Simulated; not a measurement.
## Cs: 5 runs along one coordinate

System: Cs (I4/mmm, 1 atom in the cell).
Method: DFT r2SCAN, scalar-relativistic, plane waves, PAW, no spin polarisation.

The 5 runs differ only in the geometry, by a strain of the cell at fixed fractional positions. Against run 3, the strain is εzz = η. The structure derives from an entry of the Crystallography Open Database.

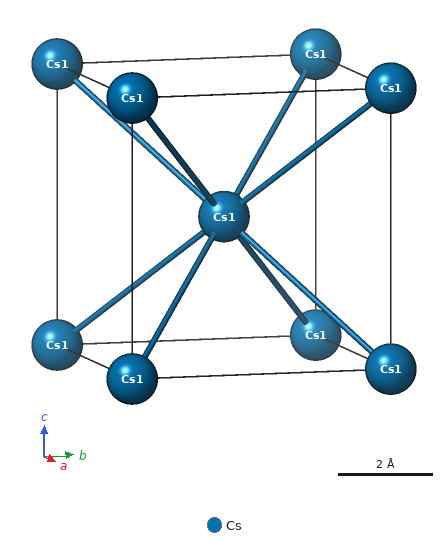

Figure 1. The structure of run 3 (ball-and-stick view of the cell 2 times as large as that of the calculation, set on its symmetry axes, seen slightly off an axis; atoms are numbered from 1 in the order of the input).

**Input of run 3**
```yaml
crystal:
  lattice:
    - [-2.871375, 2.871375, 3.0225]
    - [2.871375, -2.871375, 3.0225]
    - [2.871375, 2.871375, -3.0225]
  atoms:
    - { symbol: Cs, position: [0.0, 0.0, 0.0] }
basis:
  ecutwfc: 500
kpoints:
  mp_grid: { grid: [12, 12, 12] }
hamiltonian:
  xc: r2scan
scf:
  occupations: { method: gaussian, width: 0.15 }
output:
  forces: true
  stress: true
  eigenvalues: true
```

Run 2 differs from it as follows:
```diff
-    - [-2.871375, 2.871375, 3.0225]
-    - [2.871375, -2.871375, 3.0225]
-    - [2.871375, 2.871375, -3.0225]
+    - [-2.871375, 2.871375, 2.9469375]
+    - [2.871375, -2.871375, 2.9469375]
+    - [2.871375, 2.871375, -2.9469375]
```

**Results, with one run withheld**

```csv
run,strain parameter η (%),"free energy per atom, from the lowest run given (meV)",pressure (GPa)
1,−5.0000,33.96,0.75
2,−2.5000,?,?
3,0.0000,14.08,0.56
4,2.5000,6.40,0.48
5,5.0000,0.00,0.40
```

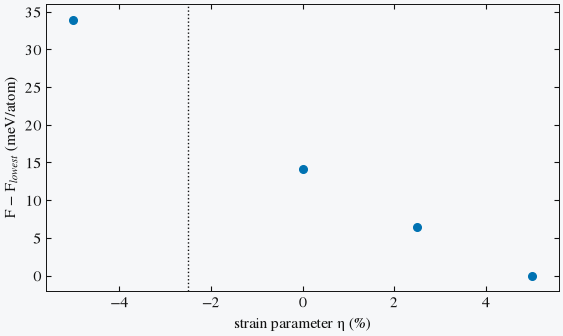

Figure 2. Free energy per atom of the runs given; the dotted line marks run 2.

Fit the runs given and predict run 2.

A quadratic polynomial in the coordinate, fitted to the 4 runs given, misses them by at most 0.05 meV per atom. With x = η − 0.6250, it reads F = 12.041 − 3.2501 x + 0.11476 x² (meV per atom). At run 2 it gives 23.32 meV per atom, and the run itself gives 23.20. The fit has no minimum inside this range.

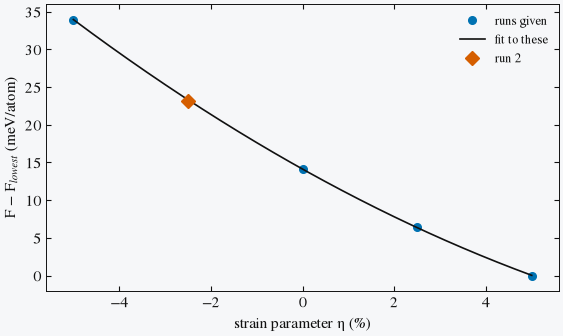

Figure 3. The fit and the withheld run.

**Output, shortened to warnings, some set-up lines, iterations and results (run 2)**
```
Basis set: ecut = 500 eV, 2459 PW (Γ), exchange–correlation on 160×160×160 points (64 copies of the dense FFT grid, shifted against one another)
Symmetry: 16 space group operations
k-points: 163 of 1728
Initial density: superposition of atomic densities (neutral atoms: chi_scale 0, normalization atom), corrected by the library's trained network
[...]
SCF iter   1: F=—  HF=-5685.884911 eV  |F-HF|=—  |Δ(HF+E_count)|=         —  Δρ=2.06e-3  dr2=4.27e-3  dr2_τ=1.60e-4  ethr=1.77e-3  ⟨swp⟩=5.8  Hψ=11999  notcnv=0
SCF iter   2: F=—  HF=-5685.885630 eV  |F-HF|=—  |Δ(HF+E_count)|=   7.19e-4  Δρ=1.08e-3  dr2=1.15e-3  dr2_τ=7.26e-5  ethr=4.75e-5  ⟨swp⟩=2.5  Hψ=3521  notcnv=0
SCF iter   3: F=—  HF=-5685.885723 eV  |F-HF|=—  |Δ(HF+E_count)|=   9.32e-5  Δρ=2.05e-4  dr2=6.82e-5  dr2_τ=6.35e-6  ethr=1.28e-5  ⟨swp⟩=2.1  Hψ=2094  notcnv=0
SCF iter   4: F=—  HF=-5685.885815 eV  |F-HF|=—  |Δ(HF+E_count)|=   9.18e-5  Δρ=6.24e-5  dr2=7.98e-6  dr2_τ=1.89e-7  ethr=7.58e-7  ⟨swp⟩=2.0  Hψ=2198  notcnv=0
SCF iter   5: F=-5685.885823 eV  HF=-5685.885823 eV  |F-HF|=8.21e-8  |Δ(HF+E_count)|=   8.05e-6  Δρ=6.94e-6  dr2=6.82e-8  dr2_τ=6.11e-9  ethr=8.87e-8  ⟨swp⟩=2.0  Hψ=2093  …
SCF iter   6: F=-5685.885823 eV  HF=-5685.885823 eV  |F-HF|=2.76e-9  |Δ(HF+E_count)|=   9.37e-8  Δρ=1.15e-6  dr2=1.16e-9  dr2_τ=1.68e-10  ethr=7.58e-10  ⟨swp⟩=3.5  Hψ=6480  …
SCF 1 converged in 6 iterations: F = -5685.885823 eV  dr2 = 1.16e-9
SCF converged after 6 iterations
Free energy (F): -5685.885823 eV
Harris-Foulkes:  -5685.885823 eV  (|F-HF|=2.76e-9)
Internal energy: -5685.869690 eV  (E = F + TS)
E sigma→0 (E₀):  -5685.877757 eV
Entropy (-TS):   -0.016133 eV (-16.133 meV/atom)
Fermi energy:    3.134602 eV
--- Per-component energies (eV) ---
  E_band       = -88.963208
  E_kinetic    = 141.294847
  E_local      = -360.804206  (includes V_loc(G=0)·N_el)
  E_nonlocal   = 29.376531
  E_hartree    = 125.114797
  E_xc         = -161.173313
  E_vxc        = -135.941434  (∫ρ·V_xc dr)
  E_paw        = -5093.348137  (= ΣΔE_a)
  E_vpaw       = -19.843313  (= ΣTr[D̂ρ^β])
  E_aug_tail   = -0.000000  (compensation charges beyond the density's cutoff)
  E_vtau       = 6.724900  (kinetic-family band-sum trace: ∫τ·v_τ [+ j·A + Jᵃ·Aᵃ] dr)
  E_ewald      = -366.380087
  E_core_change = 0.049879  (= ΣΔE_core)
  E_smearing   = -0.016133  (= −TS)
  E_closure    = 0.000000  (closes the sum)
  Σ components = -5685.885823   (vs F -5685.885823, Δ=0.00e0)
--- Forces (eV/Å), atoms counted from 1 ---
  atom   1  Cs     0.00000000     0.00000000     0.00000000
  max |Σ_I F_I| component: 7.32e-33 eV/Å
--- Stress (GPa, compression-positive) ---
        0.655902      -0.000000      -0.000000
       -0.000000       0.655902      -0.000000
        0.000000       0.000000       0.637033
  P = ⅓ Tr σ = 0.6496 GPa (6.496 kbar)
```

Timing: 5 timed runs behind this (r2SCAN single point) took 3.4 to 7.2 s of wall time each (median 7 s), on one thread (processor not recorded). The program was a development build.
